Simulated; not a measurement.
# Bands of CsPbCl₃ along high-symmetry lines

CsPbCl₃ in the cubic space group Pm3̄m, a = 5.605 Å. These bands were taken from an r²SCAN calculation by the program (a plane-wave cutoff of 500 eV and 6 × 6 × 6 k-points). Zero is the top of the valence band.

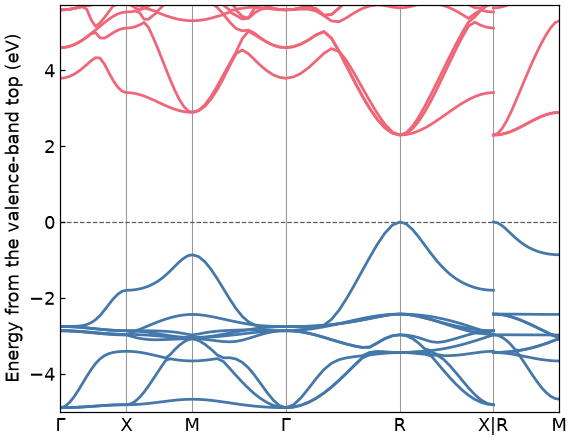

Both band edges lie at R on this path. The smallest gap on the path, 2.29 eV, is a vertical one to within 0.01 eV. The top valence bands (9 of them) reach down to −4.9 eV. No spin–orbit coupling is included, which for Pb changes the bands noticeably.

Cost of the run (SCF, bands and DOS, r2SCAN, CsPbCl3, 5 atoms, k-mesh 6×6×6, cutoff 500 eV, dense mesh 8×8×8): 38 s of wall time on 2 threads of Arm Neoverse V2, shared host.
